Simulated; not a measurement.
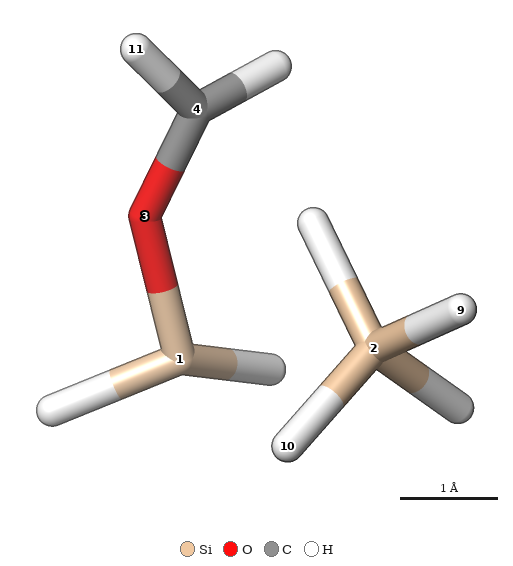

Figure 1. The starting structure (stick view, seen at a tilt; atoms are numbered from 1 in the order of the input).

## Geometry relaxation, with input and output: CH₈OSi₂

CH₈OSi₂, computed with RKS PBE0-D4/def2-SVP.

The input holds or restrains some coordinates. Forces given for the steps count only the free coordinates. Figures and captions count atoms from 1; the log counts them from 0 in places.

**The program's output**
```
Functional definition: PBE0
  name "PBE0"
  cite "Adamo & Barone, J. Chem. Phys. 110, 6158 (1999) doi:10.1063/1.478522"
  cite "Perdew, Burke & Ernzerhof, Phys. Rev. Lett. 77, 3865 (1996) doi:10.1103/PhysRevLett.77.3865"
  parent pbe
  parameter a = 0.25
  parameter kappa = 0.804
  parameter beta = 0.06672455060314922
  exchange = (1 - a)*pbe_x(kappa = kappa, mu = beta*pi^2/3) + a*exact_x
  correlation = pbe_c(beta = beta)
1088 factors; integrals over basis functions are off by at most 6.1e-4 eV
mean field evaluation 1: about -18941.4725 eV, gradient 4.9e1 eV
mean field evaluation 2: about -18922.4270 eV, gradient 9.7e1 eV
mean field evaluation 4: about -18948.4787 eV, gradient 5.1e0 eV
mean field evaluation 8: about -18948.5400 eV, gradient 4.0e-1 eV
mean field evaluation 16: about -18948.5404 eV, gradient 1.5e-5 eV
mean field -18948.54041037 eV, -696.3460162990 hartree, gradient 1.5e-5 eV, S^2 0.000000; 0 other end points of the search recorded, 0 dependent functions left out
the calculation of the forces begins
reference -18948.54044114 eV, -696.3460174300 hartree; 25, 25 occupied and 79, 79 virtual orbitals, 1088 factors
relax step   1: F+E_penalty+E_count = -18948.76401449 eV  Δ(F+E_penalty+E_count) = +0.000e0 eV  max|allowed force component| = 3.403e0 eV/Å  Δτ_max = 0.0000 Å  (26 SCF iters, accepted)
  distance Si 1 - H 4 held at 1.489793 Å   reaction = -8.6439e-1 eV/Å
  distance Si 0 - C 3 held at 2.749085 Å   reaction = -5.4256e-1 eV/Å
  distance Si 0 - Si 1 held at 3.176435 Å   reaction = +7.0086e-1 eV/Å
  distance C 3 - H 4 held at 2.034355 Å   reaction = +1.1530e-1 eV/Å
these checks for a lower state are left out or cut short: starts, cluster_reference, orbital_swaps, neighbouring_geometries, increment
1088 factors; integrals over basis functions are off by at most 6.8e-4 eV
mean field -18948.79419898 eV, -696.3553428584 hartree, gradient 7.0e-6 eV, S^2 0.000000; 0 other end points of the search recorded, 0 dependent functions left out
[... from here on the field's lines of each further geometry are left out, up to the last ...]
relax step   2: F+E_penalty+E_count = -18949.01619921 eV  Δ(F+E_penalty+E_count) = -2.522e-1 eV  max|allowed force component| = 2.035e0 eV/Å  Δτ_max = 0.1555 Å  (29 SCF iters, accepted)
relax step   3: F+E_penalty+E_count = -18949.14958848 eV  Δ(F+E_penalty+E_count) = -1.334e-1 eV  max|allowed force component| = 6.681e-1 eV/Å  Δτ_max = 0.1297 Å  (29 SCF iters, accepted)
relax step   4: F+E_penalty+E_count = -18949.16696444 eV  Δ(F+E_penalty+E_count) = -1.738e-2 eV  max|allowed force component| = 1.090e0 eV/Å  Δτ_max = 0.2000 Å  (31 SCF iters, accepted)
relax step   5: F+E_penalty+E_count = -18949.21731328 eV  Δ(F+E_penalty+E_count) = -5.035e-2 eV  max|allowed force component| = 1.016e0 eV/Å  Δτ_max = 0.2000 Å  (29 SCF iters, accepted)
relax step   6: F+E_penalty+E_count = -18949.24794236 eV  Δ(F+E_penalty+E_count) = -3.063e-2 eV  max|allowed force component| = 4.441e-1 eV/Å  Δτ_max = 0.1952 Å  (29 SCF iters, accepted)
relax step   7: F+E_penalty+E_count = -18949.23004547 eV  Δ(F+E_penalty+E_count) = +1.790e-2 eV  max|allowed force component| = 6.394e-1 eV/Å  Δτ_max = 0.1743 Å  (28 SCF iters, rejected (line search))
relax step   8: F+E_penalty+E_count = -18949.26258924 eV  Δ(F+E_penalty+E_count) = -1.465e-2 eV  max|allowed force component| = 1.059e-1 eV/Å  Δτ_max = 0.0805 Å  (25 SCF iters, accepted)
relax step   9: F+E_penalty+E_count = -18949.24993435 eV  Δ(F+E_penalty+E_count) = +1.265e-2 eV  max|allowed force component| = 2.592e-1 eV/Å  Δτ_max = 0.0821 Å  (26 SCF iters, rejected (line search))
the calculation of the forces begins
reference -18949.04184011 eV, -696.3644435021 hartree; 25, 25 occupied and 79, 79 virtual orbitals, 1088 factors
relax step  10: F+E_penalty+E_count = -18949.26500931 eV  Δ(F+E_penalty+E_count) = -2.420e-3 eV  max|allowed force component| = 1.991e-2 eV/Å  Δτ_max = 0.0410 Å  (26 SCF iters, accepted)
```

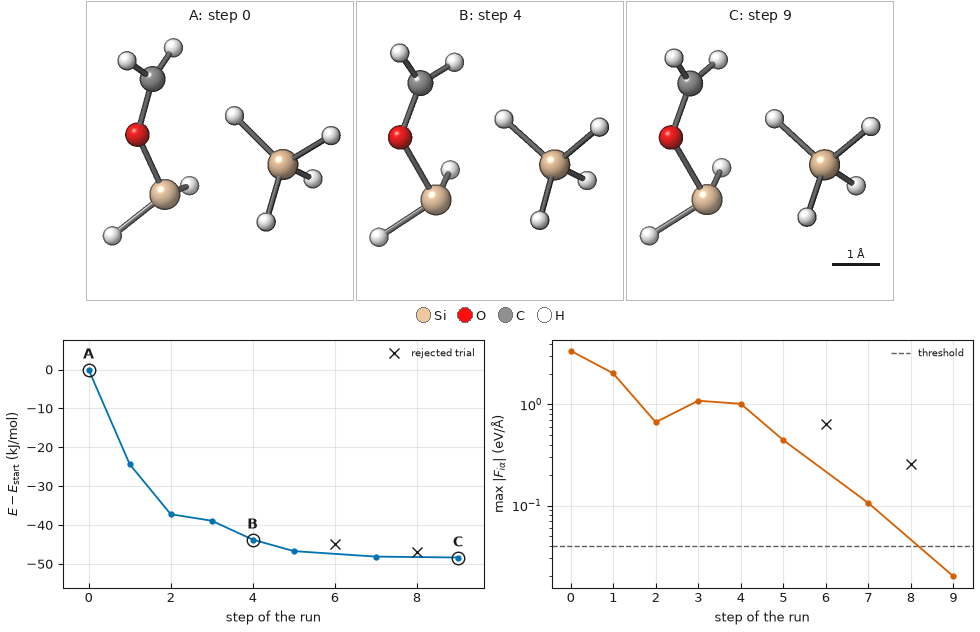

Figure 2. Frames of the restrained relaxation (ball-and-stick view, seen at a tilt) above the curves, on which the letters mark them (the first geometry is step 0 here and step 1 in the log).

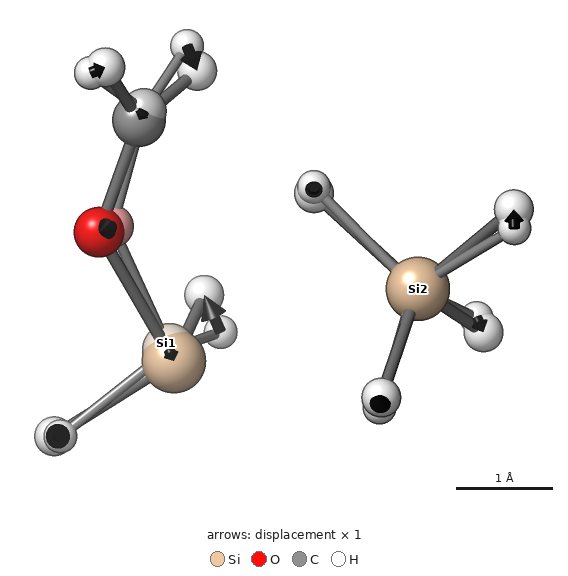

Figure 3. Start (faint) and end (solid) with the displacements as black arrows, at true length (ball-and-stick view, seen at a tilt). The two geometries are laid on each other by the best rigid fit. After 9 geometry steps the energy has fallen by 48.3 kJ/mol. Largest force component: 3.4 eV/Å at the start, 0.02 eV/Å at the end. The line search rejected the trial steps at points 6, 8 (counted from 0) and went back. The largest move after the best rigid fit is that of H6, 0.43 Å. By element the largest moves are H 0.43 Å, O 0.25 Å, Si 0.13 Å, C 0.11 Å. Among the contacts that change: Si1–O3 1.595 → 1.782 Å, Si1–H6 1.457 → 1.517 Å, Si1–H7 1.449 → 1.506 Å, O3–C4 1.310 → 1.255 Å. Among the angles that change: O3–Si1–H6 116.6° → 99.8°, Si1–O3–C4 142.1° → 128.8°, H6–Si1–H7 114.4° → 103.6°. (Atoms are counted from 1 in the order of the input.)

```
  distance Si 1 - H 4 held at 1.489793 Å   reaction = -6.3684e-1 eV/Å
  distance Si 0 - C 3 held at 2.749085 Å   reaction = -6.8764e-2 eV/Å
  distance Si 0 - Si 1 held at 3.176435 Å   reaction = +7.4427e-3 eV/Å
  distance C 3 - H 4 held at 2.034355 Å   reaction = -4.5975e-2 eV/Å
1088 factors; integrals over basis functions are off by at most 6.1e-4 eV
mean field -18949.04180961 eV, -696.3644423812 hartree, gradient 7.6e-5 eV, S^2 0.000000; 1 other end points of the search recorded, 0 dependent functions left out
the calculation of the forces begins
reference -18949.04184011 eV, -696.3644435021 hartree; 25, 25 occupied and 79, 79 virtual orbitals, 1088 factors
Total energy: -18949.26503981 eV, -696.3726459400 hartree
Atom 0 at    -1.381751    -0.798223     0.667469 Å, force    -0.044827     0.018102     0.019689 eV/Å
Atom 1 at     0.092882     1.890643    -0.160296 Å, force    -0.282161     0.561048     0.096081 eV/Å
Atom 2 at    -0.261115    -1.566383    -0.486231 Å, force    -0.014381     0.014335     0.019912 eV/Å
Atom 3 at     0.983842    -1.438051    -0.578348 Å, force     0.072363    -0.059313    -0.054130 eV/Å
Atom 4 at     0.755150     0.572487    -0.368498 Å, force     0.269574    -0.519515    -0.085762 eV/Å
Atom 5 at    -0.684004    -1.138705     1.970460 Å, force    -0.000364    -0.011544     0.003543 eV/Å
Atom 6 at    -2.482651    -1.822309     0.578066 Å, force     0.005726    -0.003480     0.000704 eV/Å
Atom 7 at    -0.210316     2.209248     1.264194 Å, force    -0.000350     0.009071    -0.003241 eV/Å
Atom 8 at     1.189606     2.831365    -0.583014 Å, force     0.005126    -0.001439     0.002872 eV/Å
Atom 9 at    -1.066147     2.144423    -1.059503 Å, force    -0.001292    -0.005245    -0.007139 eV/Å
Atom 10 at     1.454525    -1.602412    -1.557142 Å, force     0.001498     0.001933     0.013985 eV/Å
Atom 11 at     1.609979    -1.282182     0.312843 Å, force    -0.010912    -0.003953    -0.006514 eV/Å
Dipole moment:     0.452572    -0.252018    -0.125262 e Å
```

**Trajectory as extended XYZ (Å, eV, eV/Å), 10 frames, from step=1 to step=10**
```
12
Properties=species:S:1:pos:R:3:forces:R:3 step=1 energy=-18948.76401
Si   -1.2865   -0.8896    0.6876   -1.7251   1.9902   0.7155
Si    0.0848    1.8495   -0.1530   -0.5279   0.2583   0.2005
O    -0.1708   -1.5223   -0.2611    3.4027  -0.9067  -1.9058
C     1.0919   -1.4072   -0.5902   -1.4469  -0.3667   0.4362
H     0.8228    0.6080   -0.5184    0.3483  -0.9506  -0.1368
H    -1.0127   -0.9100    2.1184    0.2802  -0.3087   0.7735
H    -2.4504   -1.6565    0.2898   -0.7692  -0.3994   0.0337
H    -0.0902    2.0862    1.2834   -0.0238   0.0782   0.5659
H     0.9984    2.9088   -0.6164    0.4451   0.2961  -0.2156
H    -1.1829    2.0803   -0.8470   -0.4630   0.1282  -0.3264
H     1.3588   -1.7292   -1.5820    0.0759  -0.0605  -0.6532
H     1.8368   -1.4181    0.1889    0.4035   0.2417   0.5126
12
Properties=species:S:1:pos:R:3:forces:R:3 step=2 energy=-18949.01620
Si   -1.2860   -0.8873    0.6608   -1.6142   1.4931   0.9474
Si    0.0698    1.8678   -0.1522   -0.4600   0.5310   0.2221
O    -0.1465   -1.5634   -0.2792    2.0350  -0.9363  -1.3118
C     1.0982   -1.4399   -0.5913   -0.2447   0.0111   0.5300
H     0.6943    0.5491   -0.4535    0.4247  -0.6622  -0.2348
H    -0.9889   -1.0090    2.1156    0.2033  -0.2053   0.1648
H    -2.4996   -1.6635    0.3263   -0.2126  -0.2221   0.0271
H    -0.0830    2.1410    1.3059   -0.0067   0.0220   0.0517
H     1.0936    2.8473   -0.6515    0.0694  -0.0462  -0.0302
H    -1.1924    2.1715   -0.8826   -0.0171   0.0105  -0.0396
H     1.3905   -1.7374   -1.6003    0.0316   0.0525  -0.0715
H     1.8501   -1.2763    0.2020   -0.2088  -0.0482  -0.2550
12
Properties=species:S:1:pos:R:3:forces:R:3 step=3 energy=-18949.14959
Si   -1.3246   -0.8637    0.6554   -1.1158   0.7829   1.0065
Si    0.0715    1.8677   -0.1693   -0.3649   0.7115   0.1715
O    -0.1548   -1.5763   -0.3116    0.4393  -0.6681  -0.6386
C     1.0764   -1.4378   -0.5540    0.6722   0.1948  -0.2266
H     0.7127    0.5629   -0.4946    0.3284  -0.7104  -0.1294
H    -0.9448   -1.1288    2.1037    0.0747  -0.0397  -0.2227
H    -2.5415   -1.7116    0.4010    0.1512  -0.0394  -0.0461
H    -0.0729    2.1543    1.2991    0.0245  -0.0481  -0.1800
H     1.1494    2.8010   -0.6826   -0.1446  -0.0486   0.0742
H    -1.1849    2.2029   -0.9197    0.1801  -0.0540   0.0796
H     1.4128   -1.6097   -1.5960   -0.0125   0.0030   0.4523
H     1.8006   -1.2609    0.2685   -0.2326  -0.0839  -0.3408
12
Properties=species:S:1:pos:R:3:forces:R:3 step=4 energy=-18949.16696
Si   -1.3522   -0.8133    0.6685   -0.0328  -0.0653  -0.3347
Si    0.0713    1.8990   -0.1721   -0.4065   0.4551   0.2285
O    -0.2299   -1.6739   -0.4440    1.0896   0.9278  -0.0753
C     1.0210   -1.4397   -0.5697   -0.2140  -0.4423   0.0954
H     0.6604    0.5588   -0.4483    0.3955  -0.7655  -0.1757
H    -0.7626   -1.1385    2.0219    0.0035  -0.0915   0.0132
H    -2.5433   -1.7142    0.4934    0.0259  -0.1136   0.1413
H    -0.1084    2.1700    1.2861    0.0101   0.0288  -0.0500
H     1.1630    2.8159   -0.6547    0.0055  -0.0186  -0.0040
H    -1.1558    2.2156   -0.9572    0.0444   0.0053   0.0033
H     1.5578   -1.5835   -1.5281   -0.6221  -0.0664   0.0419
H     1.6786   -1.2964    0.3042   -0.2991   0.1461   0.1162
12
Properties=species:S:1:pos:R:3:forces:R:3 step=5 energy=-18949.21731
Si   -1.3916   -0.8104    0.6336   -0.1320   0.0860   0.1332
Si    0.0882    1.8890   -0.1494   -0.2543   0.6136   0.0780
O    -0.2628   -1.5845   -0.4910    1.0159  -0.0671  -0.1154
C     0.9953   -1.4347   -0.5791   -0.3475  -0.1899  -0.1151
H     0.7441    0.5769   -0.4098    0.1838  -0.5047  -0.1685
H    -0.7355   -1.1525    1.9579    0.0259   0.0306  -0.0583
H    -2.5116   -1.8180    0.5509    0.0676   0.0322  -0.0653
H    -0.1011    2.1830    1.3028   -0.0316  -0.0157  -0.0450
H     1.1644    2.8245   -0.6345    0.0072   0.0168   0.0270
H    -1.1219    2.1895   -0.9660    0.0188  -0.0327   0.0278
H     1.5348   -1.7481   -1.4975   -0.4746   0.1919   0.1911
H     1.5976   -1.1148    0.2821   -0.0794  -0.1609   0.1106
12
Properties=species:S:1:pos:R:3:forces:R:3 step=6 energy=-18949.24794
Si   -1.3764   -0.8027    0.6569   -0.2102   0.1095   0.0997
Si    0.0852    1.8923   -0.1740   -0.2633   0.6091   0.1485
O    -0.2381   -1.5443   -0.4692   -0.0081  -0.2499   0.0134
C     1.0104   -1.4390   -0.5497    0.4505  -0.0355  -0.1462
H     0.7153    0.5715   -0.4527    0.3207  -0.4648  -0.0917
H    -0.7372   -1.1553    1.9849    0.0270  -0.0149  -0.0135
H    -2.4944   -1.8054    0.5173    0.0571   0.0292  -0.0130
H    -0.1111    2.1739    1.2799   -0.0058  -0.0125  -0.0377
H     1.1610    2.8396   -0.6424   -0.0225  -0.0373   0.0075
H    -1.1348    2.1939   -0.9753    0.0300  -0.0083   0.0006
H     1.4841   -1.6351   -1.5360   -0.1343   0.1155   0.4441
H     1.6359   -1.2895    0.3603   -0.2412  -0.0403  -0.4117
12
Properties=species:S:1:pos:R:3:forces:R:3 step=7 energy=-18949.23005 accepted=F
Si   -1.3914   -0.7894    0.6513   -0.2187  -0.0969   0.4164
Si    0.0974    1.8984   -0.1541   -0.3088   0.5533   0.1249
O    -0.2544   -1.5880   -0.4169    0.2978   0.1600  -0.6394
C     0.9797   -1.4313   -0.5830    0.1753  -0.2265   0.1253
H     0.7559    0.5683   -0.2832    0.2491  -0.5626  -0.1659
H    -0.7205   -1.1267    1.9678   -0.0675   0.0778   0.1235
H    -2.4562   -1.8469    0.5317   -0.1227   0.0569   0.0609
H    -0.2018    2.2518    1.2643   -0.0159   0.0305  -0.0312
H     1.1957    2.8206   -0.6128   -0.0041  -0.0200   0.0133
H    -1.0683    2.1255   -1.0542    0.0375  -0.0145  -0.0042
H     1.4057   -1.5879   -1.5798   -0.0141  -0.0469  -0.1238
H     1.6583   -1.2945    0.2691   -0.0080   0.0889   0.1002
12
Properties=species:S:1:pos:R:3:forces:R:3 step=8 energy=-18949.26259
Si   -1.3795   -0.8007    0.6688   -0.1086   0.0195   0.0322
Si    0.0920    1.8880   -0.1651   -0.2981   0.5584   0.1212
O    -0.2553   -1.5733   -0.4712    0.1059   0.0039  -0.0415
C     0.9898   -1.4420   -0.5692    0.1307   0.0460  -0.0741
H     0.7493    0.5702   -0.3905    0.2667  -0.5341  -0.0968
H    -0.7146   -1.1503    1.9858    0.0096  -0.0135  -0.0013
H    -2.4892   -1.8116    0.5481   -0.0035   0.0012   0.0239
H    -0.1711    2.1990    1.2707    0.0013   0.0067  -0.0275
H     1.1820    2.8243   -0.6131    0.0064   0.0111   0.0060
H    -1.0907    2.1557   -1.0308    0.0192  -0.0134   0.0032
H     1.4664   -1.5893   -1.5497   -0.0859  -0.0500   0.0470
H     1.6209   -1.2702    0.3162   -0.0436  -0.0358   0.0078
12
Properties=species:S:1:pos:R:3:forces:R:3 step=9 energy=-18949.24993 accepted=F
Si   -1.3918   -0.7937    0.6477    0.0360  -0.0334   0.2942
Si    0.0956    1.8974   -0.1493   -0.2355   0.6096  -0.0456
O    -0.2605   -1.5611   -0.4954   -0.0367  -0.0125  -0.1005
C     0.9842   -1.4292   -0.5804   -0.0337  -0.2354  -0.0709
H     0.7588    0.5816   -0.3694    0.3037  -0.5191  -0.0147
H    -0.6761   -1.1797    1.9298    0.0124   0.1120   0.0460
H    -2.4918   -1.8230    0.6293   -0.0102  -0.0093  -0.1662
H    -0.2150    2.2521    1.2610   -0.0510  -0.0630   0.0694
H     1.1850    2.8520   -0.5644    0.0119  -0.0420  -0.0232
H    -1.0487    2.1181   -1.0723   -0.0451   0.0507  -0.0096
H     1.4554   -1.6270   -1.5527    0.0428   0.0803   0.0119
H     1.6049   -1.2875    0.3161    0.0056   0.0622   0.0092
12
Properties=species:S:1:pos:R:3:forces:R:3 step=10 energy=-18949.26501
Si   -1.3818   -0.7982    0.6675   -0.0448   0.0181   0.0197
Si    0.0929    1.8906   -0.1603   -0.2822   0.5610   0.0961
O    -0.2611   -1.5664   -0.4862   -0.0144   0.0143   0.0199
C     0.9838   -1.4381   -0.5783    0.0724  -0.0593  -0.0541
H     0.7551    0.5725   -0.3685    0.2696  -0.5195  -0.0858
H    -0.6840   -1.1387    1.9705   -0.0004  -0.0115   0.0035
H    -2.4827   -1.8223    0.5781    0.0057  -0.0035   0.0007
H    -0.2103    2.2092    1.2642   -0.0003   0.0091  -0.0032
H     1.1896    2.8314   -0.5830    0.0051  -0.0014   0.0029
H    -1.0661    2.1444   -1.0595   -0.0013  -0.0052  -0.0071
H     1.4545   -1.6024   -1.5571    0.0015   0.0019   0.0140
H     1.6100   -1.2822    0.3128   -0.0109  -0.0040  -0.0065
```

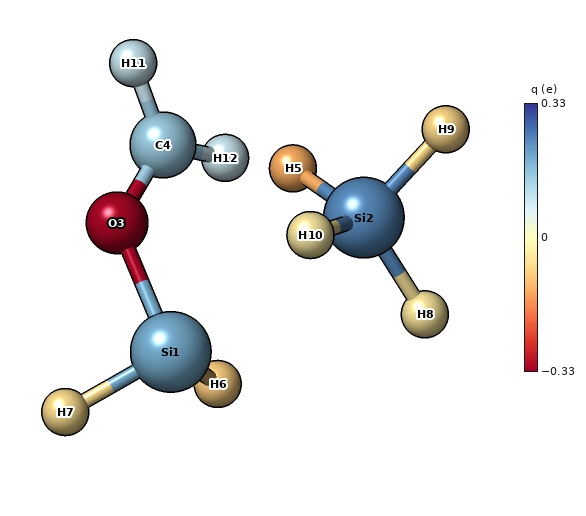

Figure 4. Mulliken charges, as the colour of each atom (ball-and-stick view, seen at a tilt; atoms are numbered from 1 in the order of the input). By element: Si +0.19 to +0.23, O −0.32, C +0.15 and H −0.13 to +0.09 e.

This output came from the following input.

**Input**
```yaml
crystal:
  periodic: [false, false, false]
  atoms:
    - {symbol: Si, position_ang: [-1.286500, -0.889600, 0.687600]}
    - {symbol: Si, position_ang: [0.084800, 1.849500, -0.153000]}
    - {symbol: O, position_ang: [-0.170800, -1.522300, -0.261100]}
    - {symbol: C, position_ang: [1.091900, -1.407200, -0.590200]}
    - {symbol: H, position_ang: [0.822800, 0.608000, -0.518400]}
    - {symbol: H, position_ang: [-1.012700, -0.910000, 2.118400]}
    - {symbol: H, position_ang: [-2.450400, -1.656500, 0.289800]}
    - {symbol: H, position_ang: [-0.090200, 2.086200, 1.283400]}
    - {symbol: H, position_ang: [0.998400, 2.908800, -0.616400]}
    - {symbol: H, position_ang: [-1.182900, 2.080300, -0.847000]}
    - {symbol: H, position_ang: [1.358800, -1.729200, -1.582000]}
    - {symbol: H, position_ang: [1.836800, -1.418100, 0.188900]}
basis:
  gaussian: {orbitals: def2-SVP}
hamiltonian: {xc: pbe0, dispersion: d4}
relax: {f_tol: 0.04, max_steps: 150, escape_saddle: false, constraints: [{distance: [1, 4]}, {distance: [0, 3]}, {distance: [0, 1]}, {distance: [3, 4]}]}
```

Launch command:
```bash
dft run in.yaml --threads 4 --pin off --events-out ev --progress --plain --max-ram 9574MiB
```

**Key numbers**

```csv
quantity,value
outcome,converged under the restraints of the input
total energy,−18949.2650 eV
mean-field energy,−18949.0418 eV
dispersion energy,−0.2232 eV
SCF solution under orbital rotations,stable
"largest force (length of the vector) at the end, held atoms and coordinates included",0.635 eV/Å
dipole moment,2.56 D
hardware,"4 threads of Arm Neoverse N1, 23 GiB of memory available, shared host"
wall time,25 s (CPU time 89 s)
peak memory,0.22 GiB
```
